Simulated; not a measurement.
# How the atoms of BaTiO₃ vibrate

BaTiO₃, trigonal, space group R3m (No. 160), a = 5.591 Å and c = 6.859 Å. Drawn is one of the zone-centre modes. The arrows give direction and relative size of each atom's displacement. Modes computed with LDA by linear response (a plane-wave cutoff of 1143 eV and 9 × 9 × 9 k-points).

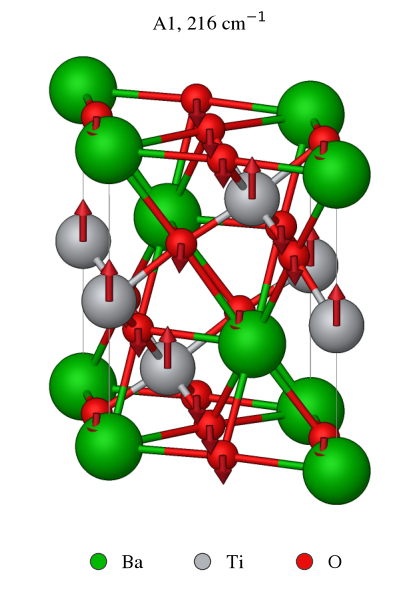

The A1 mode at 216 cm⁻¹: Ti has 66 % of the kinetic energy. It absorbs infrared light. For polar vibrations these are the transverse frequencies; the longitudinal partner, which the crystal's own electric field lifts, lies higher.

Measured cost: 5.5 min on 16 threads of Arm Neoverse N1, shared host (DFPT phonons, LDA, BaTiO3, 5 atoms, k-mesh 9×9×9, cutoff 1142.9 eV).
